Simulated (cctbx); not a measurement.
# Measured and computed structure factors of Cu

Cu, cubic, space group Fm3̄m (No. 225); a = 3.610 Å. The computed values come from a PBE density from GPAW (a 700 eV cutoff and 19 × 19 × 19 k-points); “free atoms” stands for superposed spherical atoms, computed with PBE as well. The measured values come from quantitative convergent-beam electron diffraction near zone axes, 10 to 20 patterns a value, Debye–Waller factors refined with them and taken out, at 300 K (X. Sang, A. Kulovits, G. Wang and J. Wiezorek, arXiv:1210.6381 (2012)). Values are per atom (the cell's value over the absolute value of its phase sum).

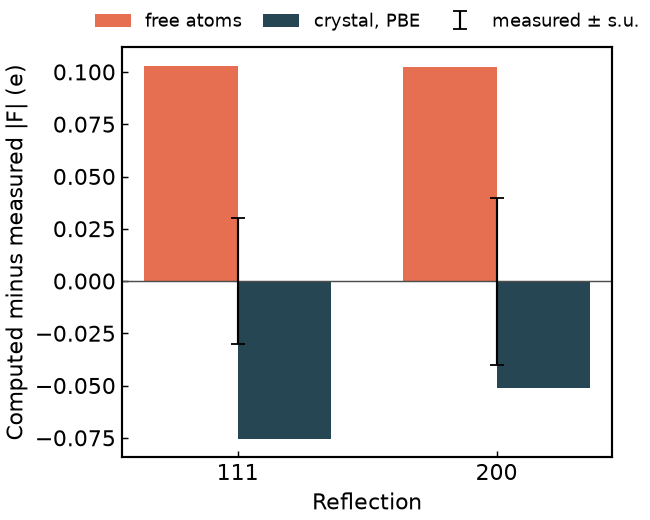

```
reflection  measured (e)  free atoms (e)  crystal (e)
       111   21.8 ± 0.03          21.903       21.725
       200  20.45 ± 0.04          20.552       20.399
```

Summed over the reflections shown, the free atoms miss the measurement by 0.49 % and the crystal's density by 0.30 %. The largest miss of the computed density is on 111: 21.725 e against 21.8 ± 0.03 e measured.

Wall times in the study that this comes from, which may hold more runs than are used here (Cu), on shared hosts:

| program | run | level | atoms | k-mesh | cutoff | hardware | wall time |
| --- | --- | --- | --- | --- | --- | --- | --- |
| GPAW | SCF and density | PBE | 1 | 19×19×19 | 700 eV | 4 MPI ranks of Arm Neoverse V2 | 6.5 s |
| cctbx | structure factors | – | – | – | – | 1 thread of Arm Neoverse V2 | 0.29 s |

Each time is that of one step. Some steps read the files of earlier runs, which need not all be listed here.
